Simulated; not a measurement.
# Single-point calculation of GdO

The run: single-point calculation of GdO (4 atoms in the cell). Method and program: DFT, PBE, all-electron LAPW, scalar-relativistic, spin-polarised.

The structure derives from an entry of the Crystallography Open Database. It belongs to a series of runs on one base structure; here: parallel moments, LAPW. Figures and captions count atoms from 1; the log counts them from 0 in places.

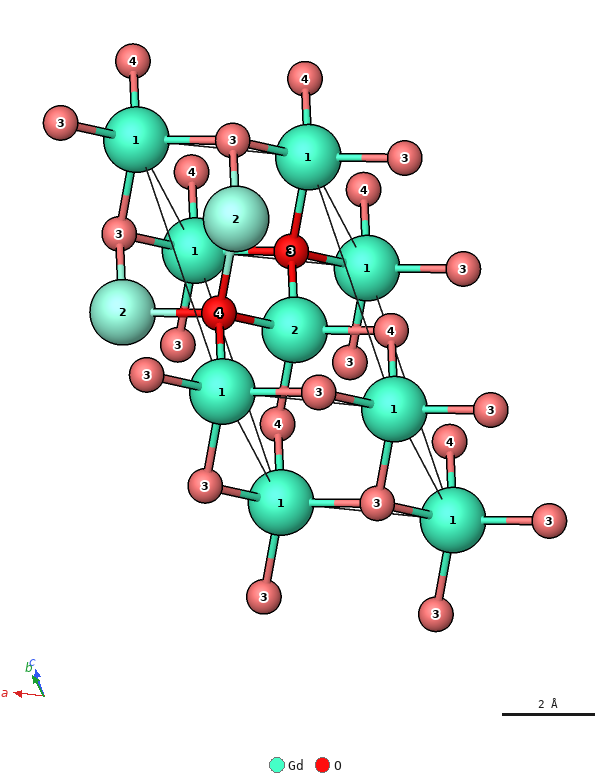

The structure as given in the input (ball-and-stick view of the reduced cell, seen at an oblique angle; neighbours outside the cell are drawn fainter; atoms are numbered from 1 in the order of the input). Near neighbours in the crystal (not all of them lie inside the picture): Gd has 4 O at 2.34 Å; O has 4 Gd at 2.34 Å.

## Input
```yaml
crystal:
  lattice:
    - [0.0, 2.7, 2.7]
    - [-2.7, 2.7, 0.0]
    - [-2.7, -2.7, 5.4]
  atoms:
    - { symbol: Gd, position: [0.0, 0.0, 0.0], spin: 7.0 }
    - { symbol: Gd, position: [0.0, 0.5, 0.5], spin: 7.0 }
    - { symbol: O, position: [0.75, 0.625, 0.875] }
    - { symbol: O, position: [0.75, 0.125, 0.375] }
magnetization:
  spin_polarized: true
kpoints:
  mp_grid: { grid: [11, 11, 11] }
scf:
  occupations: { method: fermi_dirac, width: 0.03 }
hamiltonian:
  xc: pbe
  pseudopotentials: { kind: all_electron, lapw: { basis_error: 0.001 } }
output:
  forces: true
  stress: true
  eigenvalues: true
  populations: true
```

Hardware: 2 threads of Arm Neoverse V1, 24 GiB of memory available, shared host.

Command:
```bash
dft run input.yaml --threads 2 --pin off --max-ram 6144MiB --backend cpu --events-out ev --progress --plain --runs-dir out
```

## Log
```
Gd: projections on atomic orbitals take those of the free atom 1s2 2s2 2p6 3s2 3p6 3d10 4s2 4p6 4d10 4f7 5s2 5p6 5d1 6s2, of charge +0.00 (hamiltonian.pseudopotentials.projection_atoms)
O: projections on atomic orbitals take those of the free atom 1s2 2s2 2p4, of charge +0.00 (hamiltonian.pseudopotentials.projection_atoms)
LAPW: plane waves up to 9.280 Å⁻¹, error target 1.0e-3 eV per atom; small_component_spin mean_spin; O in spheres of 1.011 Å, 8 of its electrons in bands, Dirac shells []; Gd in spheres of 1.327 Å, 36 of its electrons in bands, Dirac shells [] (how accurate: hamiltonian.pseudopotentials.lapw.basis_error, Limitations)
Engine: dft, aarch64-unknown-linux-gnu
Pseudopotentials: kind: all_electron
Pseudopotential: Gd, LAPW, valence charge 36, lapw/all_electron/scalar/gaussian/Gd, Koelling and Harmon's equation, gaussian nucleus
Pseudopotential: O, LAPW, valence charge 8, lapw/all_electron/scalar/gaussian/O, Koelling and Harmon's equation, gaussian nucleus
Functional definition: PBE
  parameter kappa = 0.804
  parameter beta = 0.06672455060314922
  exchange = pbe_x(kappa = kappa, mu = beta*pi^2/3)
  correlation = pbe_c(beta = beta)
Crystal: 4 atoms, lattice volume = 78.732 Å³
Basis set: ecut = 328.0932644204709 eV, 1075 PW (Γ), exchange–correlation at level 2
Bands: 62, of which v1, the nominal top of the filled ones, is band 44 counted from 1 (43 counted from 0)
Symmetry: 12 space group operations
Space group: F-43m (ITA 216), of the structure as read, at distance tolerance 4.3e-5 Å
Magnetic group: BNS 216.74 (UNI 1576), of the structure as read, at distance tolerance 4.3e-5 Å
k-points: 146 of 1331 (time reversal used)
Non-local potential: Gd, projectors of the file, none
Non-local potential: O, projectors of the file, none
Initial density: superposition of atomic densities (chi_scale 0.1, normalization cell, long waves kept (reshape's long-wave potential 0.00 eV rms))
Starting moments: Σ|m| = 14 μB on 2 of 4 sites
Initial wavefunctions: plane waves of lowest kinetic energy (no species holds an atomic orbital)
Functional: x = pbe(κ = 0.804, μ = 0.2195149727645171), c = pbe(β = 0.06672455060314922)
iter 1 solved again at ethr=9.70e-3 eV; its pass at ethr=1.00e-1 eV (dr2=8.54e0 eV) is discarded
SCF iter   1: F=—  HF=-617492.657142 eV  |F-HF|=—  |Δ(HF+E_count)|=         —  Δρ=4.43e-2 (↑4.11e-2 ↓4.43e-2)  dr2=8.54e0  dr2_m=3.60e-2  M=14.898 μB ∫|m|=14.899 μB  β_m=0.30  ethr=9.70e-3  ⟨swp⟩=2.0  Hψ=107583  notcnv=0
Mixer restart at iter 1: flushing history
preconditioner: auto → Kerker (q_TF=auto, 2.779 Å⁻¹)  [metal: Δε(μ)=0.007 eV  Ē_g=14.263 eV  σ=0.030 eV  W_gap=0.06  n_scr=28 (ndim 8)  ℏωp=27.8 eV  f_vac=0.011  D(μ)=5.20/eV (n_scr^D=60)]
spin=Collinear: Kerker preconditioning applied to the charge; magnetization (m = ρ↑ − ρ↓) channel mixes plain (no charge-response kernel on spin).
SCF iter   2: F=—  HF=-617489.001231 eV  |F-HF|=—  |Δ(HF+E_count)|=    3.66e0  Δρ=2.28e-2 (↑1.95e-2 ↓2.28e-2)  dr2=2.32e0  dr2_m=2.11e-2  M=14.901 μB ∫|m|=14.942 μB  β_m=0.35  ethr=9.70e-3  ⟨swp⟩=2.0  Hψ=50364  notcnv=0
SCF iter   3: F=—  HF=-617488.875891 eV  |F-HF|=—  |Δ(HF+E_count)|=   1.25e-1  Δρ=1.49e-2 (↑1.25e-2 ↓1.49e-2)  dr2=9.82e-1  dr2_m=1.41e-2  M=15.051 μB ∫|m|=15.092 μB  β_m=0.67  ethr=2.64e-3  ⟨swp⟩=2.0  Hψ=53481  notcnv=0
iter 4 solved again at ethr=6.34e-5 eV; its pass at ethr=1.12e-3 eV (dr2=5.58e-2 eV) is discarded
SCF iter   4: F=—  HF=-617489.063318 eV  |F-HF|=—  |Δ(HF+E_count)|=         —  Δρ=4.19e-3 (↑3.23e-3 ↓4.19e-3)  dr2=5.58e-2  dr2_m=1.88e-3  M=15.156 μB ∫|m|=15.214 μB  β_m=0.84  ethr=6.34e-5  ⟨swp⟩=2.0  Hψ=91685  notcnv=0
the basis was enlarged: its passes take 2.2 MiB over the memory plan, 2 of 2 planned eigensolver slots
SCF iter   5: F=—  HF=-617489.090239 eV  |F-HF|=—  |Δ(HF+E_count)|=   2.69e-2  Δρ=1.39e-3 (↑1.39e-3 ↓1.05e-3)  dr2=8.44e-3  dr2_m=5.61e-5  M=15.108 μB ∫|m|=15.165 μB  β_m=0.76  ethr=6.34e-5  ⟨swp⟩=3.0  Hψ=55434  notcnv=0
SCF iter   6: F=—  HF=-617489.089126 eV  |F-HF|=—  |Δ(HF+E_count)|=   1.11e-3  Δρ=1.18e-3 (↑1.18e-3 ↓1.03e-3)  dr2=7.05e-3  dr2_m=6.70e-5  M=15.044 μB ∫|m|=15.118 μB  β_m=0.60  ethr=9.59e-6  ⟨swp⟩=3.0  Hψ=56721  notcnv=0
SCF iter   7: F=—  HF=-617489.083594 eV  |F-HF|=—  |Δ(HF+E_count)|=   5.53e-3  Δρ=7.71e-4 (↑7.71e-4 ↓7.17e-4)  dr2=3.27e-3  dr2_m=2.10e-5  M=15.052 μB ∫|m|=15.123 μB  β_m=0.80  ethr=8.01e-6  ⟨swp⟩=2.0  Hψ=51222  notcnv=0
SCF iter   8: F=—  HF=-617489.083256 eV  |F-HF|=—  |Δ(HF+E_count)|=   3.39e-4  Δρ=1.94e-4 (↑1.94e-4 ↓1.91e-4)  dr2=2.16e-4  dr2_m=2.47e-6  M=15.056 μB ∫|m|=15.126 μB  β_m=0.90  ethr=3.71e-6  ⟨swp⟩=3.0  Hψ=54455  notcnv=0
SCF iter   9: F=—  HF=-617489.083331 eV  |F-HF|=—  |Δ(HF+E_count)|=   7.48e-5  Δρ=9.35e-5 (↑9.35e-5 ↓6.33e-5)  dr2=1.42e-5  dr2_m=2.79e-6  M=15.066 μB ∫|m|=15.135 μB  β_m=0.95  ethr=2.45e-7  ⟨swp⟩=3.0  Hψ=51576  notcnv=0
SCF iter  10: F=—  HF=-617489.083409 eV  |F-HF|=—  |Δ(HF+E_count)|=   7.85e-5  Δρ=5.56e-5 (↑4.44e-5 ↓5.56e-5)  dr2=6.42e-6  dr2_m=8.22e-7  M=15.079 μB ∫|m|=15.145 μB  β_m=0.98  ethr=1.61e-8  ⟨swp⟩=3.0  Hψ=52996  notcnv=0
SCF iter  11: F=—  HF=-617489.083435 eV  |F-HF|=—  |Δ(HF+E_count)|=   2.61e-5  Δρ=4.69e-5 (↑4.69e-5 ↓3.93e-5)  dr2=7.32e-6  dr2_m=1.87e-7  M=15.087 μB ∫|m|=15.153 μB  β_m=0.79  ethr=7.29e-9  ⟨swp⟩=3.0  Hψ=54961  notcnv=0
SCF iter  12: F=—  HF=-617489.083431 eV  |F-HF|=—  |Δ(HF+E_count)|=   4.25e-6  Δρ=1.47e-5 (↑1.17e-5 ↓1.47e-5)  dr2=6.90e-7  dr2_m=1.06e-8  M=15.085 μB ∫|m|=15.150 μB  β_m=0.89  ethr=7.29e-9  ⟨swp⟩=3.0  Hψ=52251  notcnv=0
SCF iter  13: F=—  HF=-617489.083432 eV  |F-HF|=—  |Δ(HF+E_count)|=   1.45e-6  Δρ=5.52e-6 (↑5.52e-6 ↓5.02e-6)  dr2=1.21e-7  dr2_m=3.21e-9  M=15.085 μB ∫|m|=15.151 μB  β_m=0.95  ethr=7.84e-10  ⟨swp⟩=3.0  Hψ=52442  notcnv=0
SCF iter  14: F=—  HF=-617489.083432 eV  |F-HF|=—  |Δ(HF+E_count)|=   6.46e-8  Δρ=1.43e-6 (↑1.36e-6 ↓1.43e-6)  dr2=8.32e-9  dr2_m=3.15e-10  M=15.085 μB ∫|m|=15.151 μB  β_m=0.97  ethr=1.37e-10  ⟨swp⟩=3.0  Hψ=51472  notcnv=0
iter 15 did not close the SCF: its close was put off for a basis of augmented plane waves that was refined there (scf_convergence_deferred on its scf_iter line)
SCF iter  15: F=-617489.083433 eV  HF=-617489.083433 eV  |F-HF|=2.21e-9  |Δ(HF+E_count)|=   2.34e-8  Δρ=7.88e-7 (↑7.30e-7 ↓7.88e-7)  dr2=2.40e-9  dr2_m=4.60e-11  M=15.085 μB ∫|m|=15.151 μB  β_m=0.99  ethr=2.05e-11 (applied; sched 9.45e-12)  ⟨swp⟩=2.9  Hψ=51188  notcnv=0
SCF iter  16: F=—  HF=-617489.083486 eV  |F-HF|=—  |Δ(HF+E_count)|=         —  Δρ=6.57e-7 (↑6.57e-7 ↓5.86e-7)  dr2=5.43e-10  dr2_m=1.77e-10  M=15.085 μB ∫|m|=15.151 μB  β_m=0.99  ethr=2.05e-11 (applied; sched 2.73e-12)  ⟨swp⟩=2.1  Hψ=50050  notcnv=0
the basis was enlarged: its passes take 3.3 MiB over the memory plan, 2 of 2 planned eigensolver slots
SCF iter  17: F=—  HF=-617489.083487 eV  |F-HF|=—  |Δ(HF+E_count)|=   3.69e-7  Δρ=4.31e-6 (↑2.95e-6 ↓4.31e-6)  dr2=1.84e-8  dr2_m=7.26e-9  M=15.085 μB ∫|m|=15.150 μB  β_m=0.99  ethr=2.05e-11 (applied; sched 1.00e-12)  ⟨swp⟩=2.5  Hψ=50274  notcnv=0
SCF iter  18: F=-617489.083487 eV  HF=-617489.083487 eV  |F-HF|=5.47e-9  |Δ(HF+E_count)|=   7.57e-9  Δρ=1.01e-6 (↑5.56e-7 ↓1.01e-6)  dr2=1.10e-9  dr2_m=3.05e-10  M=15.085 μB ∫|m|=15.151 μB  ethr=2.06e-11 (applied; sched 1.00e-12)  ⟨swp⟩=2.9  Hψ=50742  notcnv=0
SCF 1 converged in 18 iterations: F = -617489.083487 eV  dr2 = 1.10e-9
```

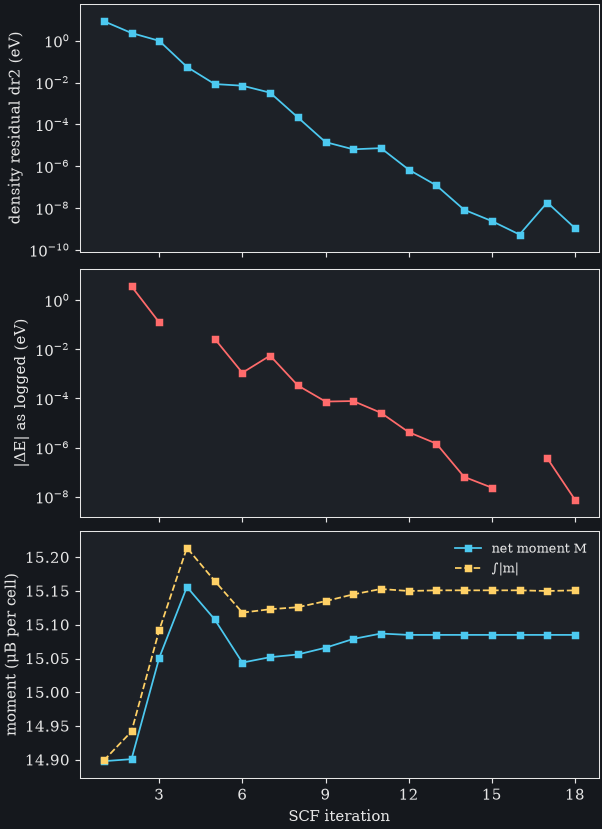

Convergence of the self-consistent field: density residual dr2, size of the energy change and magnetic moment against the SCF iteration. The residual comes down, with one marked jump up, by a factor of about 30, at step 17. The net moment goes from 14.9 to 15.1 μB per cell.

```
SCF converged after 18 iterations
Magnetization: 15.0849 μB (51.5425 up, 36.4575 down)
Absolute magnetization: 15.1506 μB (∫|ρ↑−ρ↓|)
Spin contamination: 0.0413 ħ² per cell (⟨S²⟩ above its minimum at these occupations)
Per-site moments (μB) at R_I (Å): [(7.024037752651953, 1.3267713180989729), (7.024037752651953, 1.3267713180989729), (-0.010855077626464649, 1.0114972372760942), (-0.010855077626464649, 1.0114972372760942)]
Free energy (F): -617489.083487 eV
Harris-Foulkes:  -617489.083487 eV  (|F-HF|=5.47e-9)
Internal energy: -617489.070809 eV  (E = F + TS)
E sigma→0 (E₀):  -617489.077148 eV
Entropy (-TS):   -0.012677 eV (-3.169 meV/atom)
Fermi energy:    14.183719 eV
--- Per-component energies (eV) ---
  E_band       = -8913.263995
  E_kinetic    = 670839.407922
  E_xc         = -14078.092373
  E_electrostatic = -1274250.386358  (all electrons and nuclei)
  E_smearing   = -0.012677  (= −TS)
  E_closure    = 0.000000  (closes the sum)
  E_atoms      = -617440.164633  (free atoms, spherical and without spin; not in F)
  Σ components = -617489.083487   (vs F -617489.083487, Δ=0.00e0)
  Basis errors (estimates in eV, not in F): energy 4.7e-4 per atom: plane waves 4.3e-4 (2.5e-4 summed), levels above the bands 4.5e-108, relativity 1.5e-7, radial functions 4.6e-5, core shells 4.7e-9; eigenvalues (radial functions only) 6.5e-6; not estimated: angular momenta, meshes, grids; target (lapw.basis_error) 1.0e-3; muffin-tin radii O 1.011 Å, Gd 1.327 Å
--- Forces (eV/Å), atoms counted from 1 ---
  atom   1  Gd    -0.00120822    -0.00120822     0.00120822
  atom   2  Gd    -0.00120822    -0.00120822     0.00120822
  atom   3  O      0.00120832     0.00120832    -0.00120832
  atom   4  O      0.00120832     0.00120832    -0.00120832
  max |Σ_I F_I| component: 2.08e-7 eV/Å
--- Stress (GPa, compression-positive) ---
       -0.673899      -0.001821       0.001821
       -0.001821      -0.673899       0.001821
        0.001821       0.001821      -0.673899
  P = ⅓ Tr σ = -0.6739 GPa (-6.739 kbar)
--- Band table (eV; the first three rows and the last of 292) ---
  k-point 0 ↑: bands = ["-493.1206", "-493.1206", "-350.7144", "-350.7144", "-257.7685", "-257.7685", "-257.7685", "-257.7685", "-257.7682", "-257.7682", "-129.3910", "-129.3910", "-129.3910", "-129.3910", "-129.2704", "-129.2704", "-129.2704", "-129.2704", "-129.2702", "-129.2702", "-31.3022", "-31.2639", "-9.5274", "-8.6894", "-8.6894", "-8.6115", "-8.6115", "-8.6114", "-5.2975", "-4.5283", "8.2485", "8.2486", "8.2486", "8.5540", "8.5703", "8.5703", "9.3793", "9.4146", "9.4404", "9.4404", "9.4844", "9.4845", "9.4845", "9.4876", "9.6119", "9.6120", "9.6120", "9.6875", "9.7172", "9.7172", "12.0168", "14.3848", "16.6135", "16.6135", "16.7457", "16.7457", "17.1791", "18.6817", "18.6818", "18.6818", "18.7915", "18.7915"]
  k-point 1 ↑: bands = ["-493.1206", "-493.1206", "-350.7144", "-350.7144", "-257.7685", "-257.7685", "-257.7685", "-257.7685", "-257.7682", "-257.7682", "-129.3910", "-129.3910", "-129.3910", "-129.3910", "-129.2704", "-129.2704", "-129.2704", "-129.2704", "-129.2702", "-129.2702", "-31.3014", "-31.2647", "-9.5123", "-8.6878", "-8.6878", "-8.6352", "-8.6131", "-8.6131", "-5.2756", "-4.5395", "8.2334", "8.2556", "8.2556", "8.5307", "8.5640", "8.5640", "9.3842", "9.4190", "9.4393", "9.4393", "9.4799", "9.4799", "9.4845", "9.4876", "9.6038", "9.6195", "9.6195", "9.6763", "9.7193", "9.7193", "12.0992", "14.3905", "16.5772", "16.5772", "16.7014", "16.7014", "17.1977", "18.6308", "18.7340", "18.7340", "18.8359", "18.8359"]
  k-point 2 ↑: bands = ["-493.1206", "-493.1206", "-350.7144", "-350.7144", "-257.7685", "-257.7685", "-257.7685", "-257.7685", "-257.7682", "-257.7682", "-129.3910", "-129.3910", "-129.3910", "-129.3910", "-129.2704", "-129.2704", "-129.2704", "-129.2704", "-129.2702", "-129.2702", "-31.2992", "-31.2670", "-9.4676", "-8.7028", "-8.6833", "-8.6833", "-8.6177", "-8.6177", "-5.2139", "-4.5727", "8.1966", "8.2757", "8.2757", "8.4664", "8.5457", "8.5457", "9.3978", "9.4311", "9.4366", "9.4366", "9.4692", "9.4692", "9.4847", "9.4874", "9.5829", "9.6385", "9.6385", "9.6469", "9.7241", "9.7241", "12.3314", "14.3880", "16.4870", "16.4870", "16.5909", "16.5909", "17.2510", "18.4894", "18.8652", "18.8652", "18.9482", "18.9482"]
  k-point 145 ↓: bands = ["-493.1310", "-493.1310", "-344.7752", "-344.7752", "-251.8698", "-251.8698", "-251.8698", "-251.8698", "-251.8696", "-251.8696", "-123.4796", "-123.4796", "-123.4796", "-123.4796", "-123.4795", "-123.4795", "-123.4667", "-123.4667", "-123.4667", "-123.4667", "-28.1272", "-28.1220", "-7.8769", "-7.8251", "-6.6678", "-6.6096", "-6.4595", "-6.4329", "-3.6737", "-3.5765", "8.5402", "8.8316", "9.0150", "9.3969", "9.4291", "9.4356", "14.3840", "14.4216", "14.4689", "14.5271", "14.5613", "14.5861", "14.5935", "14.6019", "14.6331", "14.6581", "14.6892", "14.7791", "14.7859", "14.7903", "15.0541", "15.5544", "16.3961", "16.4083", "17.9600", "18.0854", "19.7782", "20.3113", "20.3856", "20.7007", "21.5452", "22.1011"]
--- Löwdin populations: 4 sites ---
  site symbol       q [e]    m [muB]
     0     Gd     63.2938     7.5019
     1     Gd     63.2938     7.5019
     2      O      8.6192    -0.0073
     3      O      8.6192    -0.0073
  spilling = 0.001208 (of n_electrons = 144.000000)
```

## File populations.tsv
```
# site	symbol	l	j	q_up	q_dn
# orbitals = lowdin
# n_electrons = 144.000000
# spilling = 0.001208
# projection_atom_Gd: 1s2 2s2 2p6 3s2 3p6 3d10 4s2 4p6 4d10 4f7 5s2 5p6 5d1 6s2
# projection_atom_O: 1s2 2s2 2p4
0	Gd	0_1S	-	1.000000	1.000000
0	Gd	0_2S	-	0.999992	0.999991
0	Gd	0_3S	-	0.999896	0.999885
0	Gd	0_4S	-	0.998885	0.998789
0	Gd	0_5S	-	0.980995	0.981817
0	Gd	0_6S	-	0.297205	0.201740
0	Gd	1_2P	-	3.000000	3.000000
0	Gd	1_3P	-	2.999998	2.999998
0	Gd	1_4P	-	2.999922	2.999884
0	Gd	1_5P	-	2.989451	2.975918
0	Gd	2_3D	-	4.999999	4.999998
0	Gd	2_4D	-	4.999966	4.999948
0	Gd	2_5D	-	1.144887	0.562186
0	Gd	3_4F	-	6.986661	0.175811
1	Gd	0_1S	-	1.000000	1.000000
1	Gd	0_2S	-	0.999992	0.999991
1	Gd	0_3S	-	0.999896	0.999885
1	Gd	0_4S	-	0.998885	0.998789
1	Gd	0_5S	-	0.980995	0.981817
1	Gd	0_6S	-	0.297205	0.201740
1	Gd	1_2P	-	3.000000	3.000000
1	Gd	1_3P	-	2.999998	2.999998
1	Gd	1_4P	-	2.999922	2.999884
1	Gd	1_5P	-	2.989451	2.975918
1	Gd	2_3D	-	4.999999	4.999998
1	Gd	2_4D	-	4.999966	4.999948
1	Gd	2_5D	-	1.144887	0.562186
1	Gd	3_4F	-	6.986661	0.175811
2	O	0_1S	-	0.998947	0.998809
2	O	0_2S	-	0.870285	0.856974
2	O	1_2P	-	2.436735	2.457440
3	O	0_1S	-	0.998947	0.998809
3	O	0_2S	-	0.870285	0.856974
3	O	1_2P	-	2.436735	2.457440
```

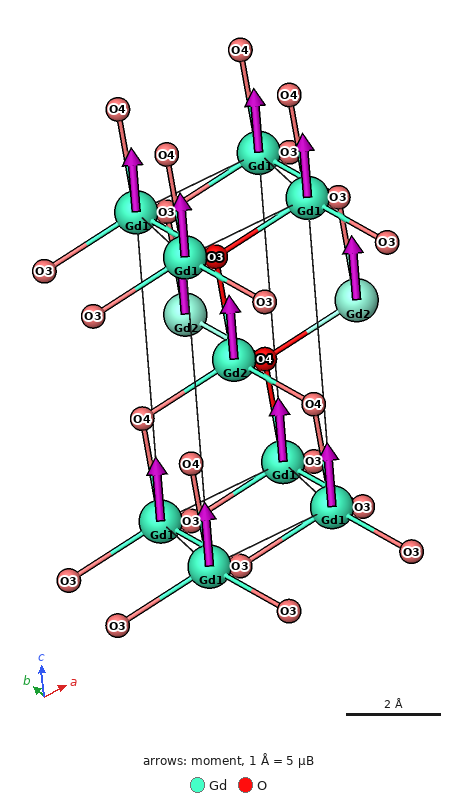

Magnetic moments of the sites as pink arrows (ball-and-stick view of the reduced cell, seen slightly off an axis; neighbours outside the cell are drawn fainter; atoms are numbered from 1 in the order of the input); small moments hardly show. The run is collinear, so the axis drawn is arbitrary. Site moments: Gd1, Gd2 (7.02 μB). They are counted near the atoms and needn't add up to the moment of the cell.

## Results in brief

```json
{"quantity": "outcome", "value": "converged"}
{"quantity": "space group (tolerance 0.01 Å)", "value": "F-43m (216)"}
{"quantity": "electrons in bands (core shells apart)", "value": "88"}
{"quantity": "free energy", "value": "−617489.0835 eV"}
{"quantity": "Fermi energy", "value": "14.184 eV"}
{"quantity": "net moment of the cell", "value": "15.08 μB"}
{"quantity": "integrated absolute moment", "value": "15.15 μB"}
{"quantity": "pressure", "value": "−0.67 GPa"}
{"quantity": "largest force (length of the vector)", "value": "0.002 eV/Å"}
{"quantity": "wall time", "value": "12 min (CPU time 24 min)"}
{"quantity": "peak memory", "value": "2.1 GiB"}
```
